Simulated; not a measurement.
# TaSi (sextet): PBE, BLYP, r2SCAN, B97M-V, PBE0, B3LYP over vertical spin and charge gaps, def2-QZVPP

How well do these functionals follow the top wave-function level for TaSi (sextet) over vertical spin and charge gaps?

The runs use an electronic-structure code, Gaussian basis; def2-QZVPP, all electrons in the functionals.

Plan: PBE, BLYP, r2SCAN, B97M-V, PBE0, B3LYP, at charge 0, sextet; charge 0, quartet; charge 0, octet; charge 1, quintet; charge 1, septet.

### 1 What is computed

The geometry is a PBE0/def2-TZVP stationary point (not a proven minimum). No spin-orbit coupling is included. Elements past krypton take def2 core potentials.

2 atoms, charge 0, spin multiplicity 6.

Atoms are counted from 1 here; the program's logs count them from 0.

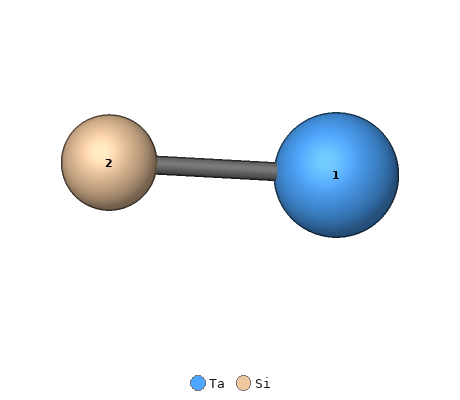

The structure; tantalum blue, silicon light orange; atoms are numbered from 1 in the order of the file.

No dispersion term is added; B97M-V holds VV10 nonlocal correlation. B3LYP takes the VWN-RPA correlation.

The geometry shown and the zero of energy belong to the point charge 0, sextet. The yardstick, UCCSD(T), and other wave-function levels (R restricted, U unrestricted, valence and pair active spaces) come from earlier runs.

### 2 PBE, charge 0, sextet

File in.yaml:

```yaml
crystal:
  periodic: [false, false, false]
  atoms:
    - {symbol: Ta, position_ang: [0.000000, 0.000000, 0.000000]}
    - {symbol: Si, position_ang: [0.000000, 0.000000, 2.442600]}
basis:
  gaussian: {orbitals: "def2-QZVPP.json"}
magnetization: {spin_polarized: true, initial_magnetization: 5}
hamiltonian: {xc: {name: PBE}}
output: {orbitals: {seedname: orbitals}}
```

Command:

```
$ dft run in.yaml --threads 2 --pin off --events-out ev --progress --plain --max-ram 24576MiB --backend cuda --devices 0, --max-vram 18GiB
```

Output, shortened:

```text
Functional definition: PBE
  name "PBE"
  cite "Perdew, Burke & Ernzerhof, Phys. Rev. Lett. 77, 3865 (1996) doi:10.1103/PhysRevLett.77.3865"
  parent pbe
[...]
743 factors; their error is unknown
[...]
mean field -9420.96661207 eV, -346.2141372331 hartree, gradient 3.1e-5 eV, S^2 8.758191; 14 other end points of the search recorded, 0 dependent functions left out
reference -9420.96664722 eV, -346.2141385247 hartree; 16, 11 occupied and 135, 140 virtual orbitals, 743 factors
Total energy: -9420.96664722 eV, -346.2141385247 hartree
```

Run time: 7 s. Hardware: 1 × H100 (card shared with other runs) with 2 threads of AMD EPYC 7R13, shared host; peak host memory 0.82 GiB.

From the report: ⟨S²⟩ of the determinant 8.758 (pure sextet: 8.75).

### 3 PBE, charge 0, quartet

in.yaml, as its differences from that of step 2:

```diff
@@ -7,3 +7,3 @@
   gaussian: {orbitals: "def2-QZVPP.json"}
-magnetization: {spin_polarized: true, initial_magnetization: 5}
+magnetization: {spin_polarized: true, initial_magnetization: 3}
 hamiltonian: {xc: {name: PBE}}
```

The command is unchanged.

Output, shortened:

```text
Functional definition: PBE
  name "PBE"
  cite "Perdew, Burke & Ernzerhof, Phys. Rev. Lett. 77, 3865 (1996) doi:10.1103/PhysRevLett.77.3865"
  parent pbe
[...]
743 factors; their error is unknown
[...]
mean field -9421.09652345 eV, -346.2189113882 hartree, gradient 9.4e-6 eV, S^2 3.818302; 11 other end points of the search recorded, 0 dependent functions left out
reference -9421.09655520 eV, -346.2189125550 hartree; 15, 12 occupied and 136, 139 virtual orbitals, 743 factors
Total energy: -9421.09655520 eV, -346.2189125550 hartree
```

It took 11 s on 1 × H100 (card shared with other runs) with 2 threads of AMD EPYC 7R13, shared host; peak host memory 0.82 GiB.

From the report: ⟨S²⟩ of the determinant 3.818 (pure quartet: 3.75).

From charge 0, sextet: -12.5 kJ/mol.

### 4 PBE, charge 0, octet

in.yaml, as its differences from that of step 3:

```diff
@@ -7,3 +7,3 @@
   gaussian: {orbitals: "def2-QZVPP.json"}
-magnetization: {spin_polarized: true, initial_magnetization: 3}
+magnetization: {spin_polarized: true, initial_magnetization: 7}
 hamiltonian: {xc: {name: PBE}}
```

Launched as before.

Output, shortened:

```text
Functional definition: PBE
  name "PBE"
  cite "Perdew, Burke & Ernzerhof, Phys. Rev. Lett. 77, 3865 (1996) doi:10.1103/PhysRevLett.77.3865"
  parent pbe
[...]
743 factors; their error is unknown
[...]
mean field -9419.30782464 eV, -346.1531779195 hartree, gradient 1.2e-5 eV, S^2 15.751424; 12 other end points of the search recorded, 0 dependent functions left out
reference -9419.30786331 eV, -346.1531793406 hartree; 17, 10 occupied and 134, 141 virtual orbitals, 743 factors
Total energy: -9419.30786331 eV, -346.1531793406 hartree
```

Run time: 15 s. Hardware: 1 × H100 (card shared with other runs) with 2 threads of AMD EPYC 7R13, shared host; peak host memory 0.8 GiB.

From the report: ⟨S²⟩ of the determinant 15.751 (pure octet: 15.75).

From charge 0, sextet: +160.0 kJ/mol.

### 5 PBE, charge 1, quintet

in.yaml, as its differences from that of step 4:

```diff
@@ -7,3 +7,4 @@
   gaussian: {orbitals: "def2-QZVPP.json"}
-magnetization: {spin_polarized: true, initial_magnetization: 7}
+total_charge: 1
+magnetization: {spin_polarized: true, initial_magnetization: 4}
 hamiltonian: {xc: {name: PBE}}
```

Launched as before.

Output, shortened:

```text
Functional definition: PBE
  name "PBE"
  cite "Perdew, Burke & Ernzerhof, Phys. Rev. Lett. 77, 3865 (1996) doi:10.1103/PhysRevLett.77.3865"
  parent pbe
[...]
743 factors; their error is unknown
[...]
mean field -9414.10744753 eV, -345.9620675854 hartree, gradient 1.6e-5 eV, S^2 6.009144; 11 other end points of the search recorded, 0 dependent functions left out
reference -9414.10748503 eV, -345.9620689638 hartree; 15, 11 occupied and 136, 140 virtual orbitals, 743 factors
Total energy: -9414.10748503 eV, -345.9620689638 hartree
```

Wall time 23 s (1 × H100 (card shared with other runs) with 2 threads of AMD EPYC 7R13, shared host); peak host memory 0.82 GiB.

From the report: ⟨S²⟩ of the determinant 6.009 (pure quintet: 6.00).

From charge 0, sextet: +661.8 kJ/mol.

### 6 PBE, charge 1, septet

in.yaml, as its differences from that of step 5:

```diff
@@ -8,3 +8,3 @@
 total_charge: 1
-magnetization: {spin_polarized: true, initial_magnetization: 4}
+magnetization: {spin_polarized: true, initial_magnetization: 6}
 hamiltonian: {xc: {name: PBE}}
```

Launched as before.

Output, shortened:

```text
Functional definition: PBE
  name "PBE"
  cite "Perdew, Burke & Ernzerhof, Phys. Rev. Lett. 77, 3865 (1996) doi:10.1103/PhysRevLett.77.3865"
  parent pbe
[...]
743 factors; their error is unknown
[...]
mean field -9413.43210477 eV, -345.9372491970 hartree, gradient 6.4e-6 eV, S^2 12.001408; 10 other end points of the search recorded, 0 dependent functions left out
reference -9413.43214965 eV, -345.9372508463 hartree; 16, 10 occupied and 135, 141 virtual orbitals, 743 factors
Total energy: -9413.43214965 eV, -345.9372508463 hartree
```

Wall time 9.5 s (1 × H100 (card shared with other runs) with 2 threads of AMD EPYC 7R13, shared host); peak host memory 0.8 GiB.

From the report: ⟨S²⟩ of the determinant 12.001 (pure septet: 12.00).

From charge 0, sextet: +727.0 kJ/mol.

### 7 BLYP, charge 0, sextet

File in.yaml:

```yaml
crystal:
  periodic: [false, false, false]
  atoms:
    - {symbol: Ta, position_ang: [0.000000, 0.000000, 0.000000]}
    - {symbol: Si, position_ang: [0.000000, 0.000000, 2.442600]}
basis:
  gaussian: {orbitals: "def2-QZVPP.json"}
magnetization: {spin_polarized: true, initial_magnetization: 5}
hamiltonian: {xc: {name: BLYP}}
```

Same command.

Output, shortened:

```text
Functional definition: BLYP
  name "BLYP"
  cite "Becke, Phys. Rev. A 38, 3098 (1988) doi:10.1103/PhysRevA.38.3098"
  cite "Lee, Yang & Parr, Phys. Rev. B 37, 785 (1988) doi:10.1103/PhysRevB.37.785"
[...]
743 factors; their error is unknown
[...]
mean field -9423.68043687 eV, -346.3138684551 hartree, gradient 1.5e-5 eV, S^2 8.756615; 14 other end points of the search recorded, 0 dependent functions left out
reference -9423.68067212 eV, -346.3138771003 hartree; 16, 11 occupied and 135, 140 virtual orbitals, 743 factors
Total energy: -9423.68067212 eV, -346.3138771003 hartree
```

Run time: 9.5 s. Hardware: 1 × H100 (card shared with other runs) with 2 threads of AMD EPYC 7R13, shared host; peak host memory 0.82 GiB.

From the report: ⟨S²⟩ of the determinant 8.757 (pure sextet: 8.75).

### 8 BLYP, charge 0, quartet

in.yaml, as its differences from that of step 7:

```diff
@@ -7,3 +7,3 @@
   gaussian: {orbitals: "def2-QZVPP.json"}
-magnetization: {spin_polarized: true, initial_magnetization: 5}
+magnetization: {spin_polarized: true, initial_magnetization: 3}
 hamiltonian: {xc: {name: BLYP}}
```

Same command.

Output, shortened:

```text
Functional definition: BLYP
  name "BLYP"
  cite "Becke, Phys. Rev. A 38, 3098 (1988) doi:10.1103/PhysRevA.38.3098"
  cite "Lee, Yang & Parr, Phys. Rev. B 37, 785 (1988) doi:10.1103/PhysRevB.37.785"
[...]
743 factors; their error is unknown
[...]
mean field -9424.05491752 eV, -346.3276303649 hartree, gradient 4.0e-6 eV, S^2 3.793144; 13 other end points of the search recorded, 0 dependent functions left out
reference -9424.05514848 eV, -346.3276388526 hartree; 15, 12 occupied and 136, 139 virtual orbitals, 743 factors
Total energy: -9424.05514848 eV, -346.3276388526 hartree
```

Wall time 7.5 s (1 × H100 (card shared with other runs) with 2 threads of AMD EPYC 7R13, shared host); peak host memory 0.84 GiB.

From the report: ⟨S²⟩ of the determinant 3.793 (pure quartet: 3.75).

From charge 0, sextet: -36.1 kJ/mol.

### 9 BLYP, charge 0, octet

in.yaml, as its differences from that of step 8:

```diff
@@ -7,3 +7,3 @@
   gaussian: {orbitals: "def2-QZVPP.json"}
-magnetization: {spin_polarized: true, initial_magnetization: 3}
+magnetization: {spin_polarized: true, initial_magnetization: 7}
 hamiltonian: {xc: {name: BLYP}}
```

Same command.

Output, shortened:

```text
Functional definition: BLYP
  name "BLYP"
  cite "Becke, Phys. Rev. A 38, 3098 (1988) doi:10.1103/PhysRevA.38.3098"
  cite "Lee, Yang & Parr, Phys. Rev. B 37, 785 (1988) doi:10.1103/PhysRevB.37.785"
[...]
743 factors; their error is unknown
[...]
mean field -9421.71259996 eV, -346.2415517824 hartree, gradient 6.1e-6 eV, S^2 15.750914; 13 other end points of the search recorded, 0 dependent functions left out
reference -9421.71283959 eV, -346.2415605887 hartree; 17, 10 occupied and 134, 141 virtual orbitals, 743 factors
Total energy: -9421.71283959 eV, -346.2415605887 hartree
```

Wall time 24 s (1 × H100 (card shared with other runs) with 2 threads of AMD EPYC 7R13, shared host); peak host memory 0.79 GiB.

From the report: ⟨S²⟩ of the determinant 15.751 (pure octet: 15.75).

From charge 0, sextet: +189.9 kJ/mol.

### 10 BLYP, charge 1, quintet

in.yaml, as its differences from that of step 9:

```diff
@@ -7,3 +7,4 @@
   gaussian: {orbitals: "def2-QZVPP.json"}
-magnetization: {spin_polarized: true, initial_magnetization: 7}
+total_charge: 1
+magnetization: {spin_polarized: true, initial_magnetization: 4}
 hamiltonian: {xc: {name: BLYP}}
```

Same command.

Output, shortened:

```text
Functional definition: BLYP
  name "BLYP"
  cite "Becke, Phys. Rev. A 38, 3098 (1988) doi:10.1103/PhysRevA.38.3098"
  cite "Lee, Yang & Parr, Phys. Rev. B 37, 785 (1988) doi:10.1103/PhysRevB.37.785"
[...]
743 factors; their error is unknown
[...]
mean field -9417.13516083 eV, -346.0733339970 hartree, gradient 2.0e-5 eV, S^2 6.004876; 11 other end points of the search recorded, 0 dependent functions left out
reference -9417.13541478 eV, -346.0733433297 hartree; 15, 11 occupied and 136, 140 virtual orbitals, 743 factors
Total energy: -9417.13541478 eV, -346.0733433297 hartree
```

Run time: 17 s. Hardware: 1 × H100 (card shared with other runs) with 2 threads of AMD EPYC 7R13, shared host; peak host memory 0.84 GiB.

From the report: ⟨S²⟩ of the determinant 6.005 (pure quintet: 6.00).

From charge 0, sextet: +631.5 kJ/mol.

### 11 BLYP, charge 1, septet

in.yaml, as its differences from that of step 10:

```diff
@@ -8,3 +8,3 @@
 total_charge: 1
-magnetization: {spin_polarized: true, initial_magnetization: 4}
+magnetization: {spin_polarized: true, initial_magnetization: 6}
 hamiltonian: {xc: {name: BLYP}}
```

Launched as before.

Output, shortened:

```text
Functional definition: BLYP
  name "BLYP"
  cite "Becke, Phys. Rev. A 38, 3098 (1988) doi:10.1103/PhysRevA.38.3098"
  cite "Lee, Yang & Parr, Phys. Rev. B 37, 785 (1988) doi:10.1103/PhysRevB.37.785"
[...]
743 factors; their error is unknown
[...]
mean field -9416.11461946 eV, -346.0358297935 hartree, gradient 4.6e-6 eV, S^2 12.000867; 14 other end points of the search recorded, 0 dependent functions left out
reference -9416.11488066 eV, -346.0358393923 hartree; 16, 10 occupied and 135, 141 virtual orbitals, 743 factors
Total energy: -9416.11488066 eV, -346.0358393923 hartree
```

Run time: 9 s. Hardware: 1 × H100 (card shared with other runs) with 2 threads of AMD EPYC 7R13, shared host; peak host memory 0.82 GiB.

From the report: ⟨S²⟩ of the determinant 12.001 (pure septet: 12.00).

From charge 0, sextet: +730.0 kJ/mol.

### 12 r2SCAN, charge 0, sextet

File in.yaml:

```yaml
crystal:
  periodic: [false, false, false]
  atoms:
    - {symbol: Ta, position_ang: [0.000000, 0.000000, 0.000000]}
    - {symbol: Si, position_ang: [0.000000, 0.000000, 2.442600]}
basis:
  gaussian: {orbitals: "def2-QZVPP.json"}
magnetization: {spin_polarized: true, initial_magnetization: 5}
hamiltonian: {xc: {name: r2SCAN}}
```

Launched as before.

Output, shortened:

```text
Functional definition: r2SCAN
  name "r2SCAN"
  cite "Furness, Kaplan, Ning, Perdew & Sun, J. Phys. Chem. Lett. 11, 8208 (2020) doi:10.1021/acs.jpclett.0c02405"
  cite "Furness, Kaplan, Ning, Perdew & Sun, J. Phys. Chem. Lett. 11, 9248 (2020) doi:10.1021/acs.jpclett.0c03077"
  parent r2scan
[...]
743 factors; their error is unknown
[...]
mean field -9424.03483762 eV, -346.3268924421 hartree, gradient 6.9e-6 eV, S^2 8.769222; 11 other end points of the search recorded, 0 dependent functions left out
reference -9424.03485759 eV, -346.3268931762 hartree; 16, 11 occupied and 135, 140 virtual orbitals, 743 factors
Total energy: -9424.03485759 eV, -346.3268931762 hartree
```

Wall time 10 s (1 × H100 (card shared with other runs) with 2 threads of AMD EPYC 7R13, shared host); peak host memory 0.86 GiB.

From the report: ⟨S²⟩ of the determinant 8.769 (pure sextet: 8.75).

### 13 r2SCAN, charge 0, quartet

in.yaml, as its differences from that of step 12:

```diff
@@ -7,3 +7,3 @@
   gaussian: {orbitals: "def2-QZVPP.json"}
-magnetization: {spin_polarized: true, initial_magnetization: 5}
+magnetization: {spin_polarized: true, initial_magnetization: 3}
 hamiltonian: {xc: {name: r2SCAN}}
```

The command is unchanged.

Output, shortened:

```text
Functional definition: r2SCAN
  name "r2SCAN"
  cite "Furness, Kaplan, Ning, Perdew & Sun, J. Phys. Chem. Lett. 11, 8208 (2020) doi:10.1021/acs.jpclett.0c02405"
  cite "Furness, Kaplan, Ning, Perdew & Sun, J. Phys. Chem. Lett. 11, 9248 (2020) doi:10.1021/acs.jpclett.0c03077"
  parent r2scan
[...]
743 factors; their error is unknown
[...]
mean field -9424.08400092 eV, -346.3286991602 hartree, gradient 7.6e-6 eV, S^2 3.974807; 21 other end points of the search recorded, 0 dependent functions left out
reference -9424.08402037 eV, -346.3286998751 hartree; 15, 12 occupied and 136, 139 virtual orbitals, 743 factors
Total energy: -9424.08402037 eV, -346.3286998751 hartree
```

Wall time 27 s (1 × H100 (card shared with other runs) with 2 threads of AMD EPYC 7R13, shared host); peak host memory 0.87 GiB.

From the report: ⟨S²⟩ of the determinant 3.975 (pure quartet: 3.75).

From charge 0, sextet: -4.7 kJ/mol.

### 14 r2SCAN, charge 0, octet

in.yaml, as its differences from that of step 13:

```diff
@@ -7,3 +7,3 @@
   gaussian: {orbitals: "def2-QZVPP.json"}
-magnetization: {spin_polarized: true, initial_magnetization: 3}
+magnetization: {spin_polarized: true, initial_magnetization: 7}
 hamiltonian: {xc: {name: r2SCAN}}
```

Launched as before.

Output, shortened:

```text
Functional definition: r2SCAN
  name "r2SCAN"
  cite "Furness, Kaplan, Ning, Perdew & Sun, J. Phys. Chem. Lett. 11, 8208 (2020) doi:10.1021/acs.jpclett.0c02405"
  cite "Furness, Kaplan, Ning, Perdew & Sun, J. Phys. Chem. Lett. 11, 9248 (2020) doi:10.1021/acs.jpclett.0c03077"
  parent r2scan
[...]
743 factors; their error is unknown
[...]
mean field -9422.76143474 eV, -346.2800957497 hartree, gradient 2.9e-6 eV, S^2 15.753186; 16 other end points of the search recorded, 0 dependent functions left out
reference -9422.76145320 eV, -346.2800964279 hartree; 17, 10 occupied and 134, 141 virtual orbitals, 743 factors
Total energy: -9422.76145320 eV, -346.2800964279 hartree
```

It took 30 s on 1 × H100 (card shared with other runs) with 2 threads of AMD EPYC 7R13, shared host; peak host memory 0.86 GiB.

From the report: ⟨S²⟩ of the determinant 15.753 (pure octet: 15.75).

From charge 0, sextet: +122.9 kJ/mol.

### 15 r2SCAN, charge 1, quintet

in.yaml, as its differences from that of step 14:

```diff
@@ -7,3 +7,4 @@
   gaussian: {orbitals: "def2-QZVPP.json"}
-magnetization: {spin_polarized: true, initial_magnetization: 7}
+total_charge: 1
+magnetization: {spin_polarized: true, initial_magnetization: 4}
 hamiltonian: {xc: {name: r2SCAN}}
```

Launched as before.

Output, shortened:

```text
Functional definition: r2SCAN
  name "r2SCAN"
  cite "Furness, Kaplan, Ning, Perdew & Sun, J. Phys. Chem. Lett. 11, 8208 (2020) doi:10.1021/acs.jpclett.0c02405"
  cite "Furness, Kaplan, Ning, Perdew & Sun, J. Phys. Chem. Lett. 11, 9248 (2020) doi:10.1021/acs.jpclett.0c03077"
  parent r2scan
[...]
743 factors; their error is unknown
[...]
mean field -9417.17791975 eV, -346.0749053584 hartree, gradient 1.4e-6 eV, S^2 6.017889; 10 other end points of the search recorded, 0 dependent functions left out
reference -9417.17793540 eV, -346.0749059333 hartree; 15, 11 occupied and 136, 140 virtual orbitals, 743 factors
Total energy: -9417.17793540 eV, -346.0749059333 hartree
```

Run time: 25 s. Hardware: 1 × H100 (card shared with other runs) with 2 threads of AMD EPYC 7R13, shared host; peak host memory 0.87 GiB.

From the report: ⟨S²⟩ of the determinant 6.018 (pure quintet: 6.00).

From charge 0, sextet: +661.6 kJ/mol.

### 16 r2SCAN, charge 1, septet

in.yaml, as its differences from that of step 15:

```diff
@@ -8,3 +8,3 @@
 total_charge: 1
-magnetization: {spin_polarized: true, initial_magnetization: 4}
+magnetization: {spin_polarized: true, initial_magnetization: 6}
 hamiltonian: {xc: {name: r2SCAN}}
```

Same command.

Output, shortened:

```text
Functional definition: r2SCAN
  name "r2SCAN"
  cite "Furness, Kaplan, Ning, Perdew & Sun, J. Phys. Chem. Lett. 11, 8208 (2020) doi:10.1021/acs.jpclett.0c02405"
  cite "Furness, Kaplan, Ning, Perdew & Sun, J. Phys. Chem. Lett. 11, 9248 (2020) doi:10.1021/acs.jpclett.0c03077"
  parent r2scan
[...]
743 factors; their error is unknown
[...]
mean field -9416.78303699 eV, -346.0603936844 hartree, gradient 2.7e-6 eV, S^2 12.003654; 10 other end points of the search recorded, 0 dependent functions left out
reference -9416.78305354 eV, -346.0603942927 hartree; 16, 10 occupied and 135, 141 virtual orbitals, 743 factors
Total energy: -9416.78305354 eV, -346.0603942927 hartree
```

It took 8.5 s on 1 × H100 (card shared with other runs) with 2 threads of AMD EPYC 7R13, shared host; peak host memory 0.86 GiB.

From the report: ⟨S²⟩ of the determinant 12.004 (pure septet: 12.00).

From charge 0, sextet: +699.7 kJ/mol.

### 17 B97M-V, charge 0, sextet

File in.yaml:

```yaml
crystal:
  periodic: [false, false, false]
  atoms:
    - {symbol: Ta, position_ang: [0.000000, 0.000000, 0.000000]}
    - {symbol: Si, position_ang: [0.000000, 0.000000, 2.442600]}
basis:
  gaussian: {orbitals: "def2-QZVPP.json"}
magnetization: {spin_polarized: true, initial_magnetization: 5}
hamiltonian: {xc: {name: B97M-V}}
```

The command is unchanged.

Output, shortened:

```text
Functional definition: B97M-V
  name "B97M-V"
  cite "Mardirossian & Head-Gordon, J. Chem. Phys. 142, 074111 (2015) doi:10.1063/1.4907719"
  cite "Becke, J. Chem. Phys. 107, 8554 (1997) doi:10.1063/1.475007"
  cite "Vydrov & Van Voorhis, J. Chem. Phys. 133, 244103 (2010) doi:10.1063/1.3521275"
  # Of w^i u^j: cxij and so on, Table III.
[...]
  gx(w, u) = cx00 + cx01*u + cx02*u^2 + (cx10 + cx11*u)*w
[...]
  gos(w, u) = cos00 + cos01*u + cos03*u^3 + cos10*w + cos32*w^3*u^2
[...]
      + integral(e_c_pw_mod_opposite_spin*gos(b97_w_opposite, b97_u_opposite)) + vv10(b, c)
743 factors; their error is unknown
[...]
mean field -9421.91589233 eV, -346.2490226391 hartree, gradient 2.9e-6 eV, S^2 8.763892; 10 other end points of the search recorded, 0 dependent functions left out
reference -9421.91594230 eV, -346.2490244756 hartree; 16, 11 occupied and 135, 140 virtual orbitals, 743 factors
Total energy: -9421.91594230 eV, -346.2490244756 hartree
```

Wall time 9.5 s (1 × H100 (card shared with other runs) with 2 threads of AMD EPYC 7R13, shared host); peak host memory 0.96 GiB.

From the report: ⟨S²⟩ of the determinant 8.764 (pure sextet: 8.75).

### 18 B97M-V, charge 0, quartet

in.yaml, as its differences from that of step 17:

```diff
@@ -7,3 +7,3 @@
   gaussian: {orbitals: "def2-QZVPP.json"}
-magnetization: {spin_polarized: true, initial_magnetization: 5}
+magnetization: {spin_polarized: true, initial_magnetization: 3}
 hamiltonian: {xc: {name: B97M-V}}
```

Launched as before.

Output, shortened:

```text
Functional definition: B97M-V
  name "B97M-V"
  cite "Mardirossian & Head-Gordon, J. Chem. Phys. 142, 074111 (2015) doi:10.1063/1.4907719"
  cite "Becke, J. Chem. Phys. 107, 8554 (1997) doi:10.1063/1.475007"
  cite "Vydrov & Van Voorhis, J. Chem. Phys. 133, 244103 (2010) doi:10.1063/1.3521275"
  # Of w^i u^j: cxij and so on, Table III.
[...]
  gx(w, u) = cx00 + cx01*u + cx02*u^2 + (cx10 + cx11*u)*w
[...]
  gos(w, u) = cos00 + cos01*u + cos03*u^3 + cos10*w + cos32*w^3*u^2
[...]
      + integral(e_c_pw_mod_opposite_spin*gos(b97_w_opposite, b97_u_opposite)) + vv10(b, c)
743 factors; their error is unknown
[...]
mean field -9422.03597247 eV, -346.2534355030 hartree, gradient 2.4e-6 eV, S^2 3.920913; 23 other end points of the search recorded, 0 dependent functions left out
reference -9422.03601902 eV, -346.2534372135 hartree; 15, 12 occupied and 136, 139 virtual orbitals, 743 factors
Total energy: -9422.03601902 eV, -346.2534372135 hartree
```

Run time: 57 s. Hardware: 1 × H100 (card shared with other runs) with 2 threads of AMD EPYC 7R13, shared host; peak host memory 0.96 GiB.

From the report: ⟨S²⟩ of the determinant 3.921 (pure quartet: 3.75).

From charge 0, sextet: -11.6 kJ/mol.

(Part 1 of 2 ends here.)
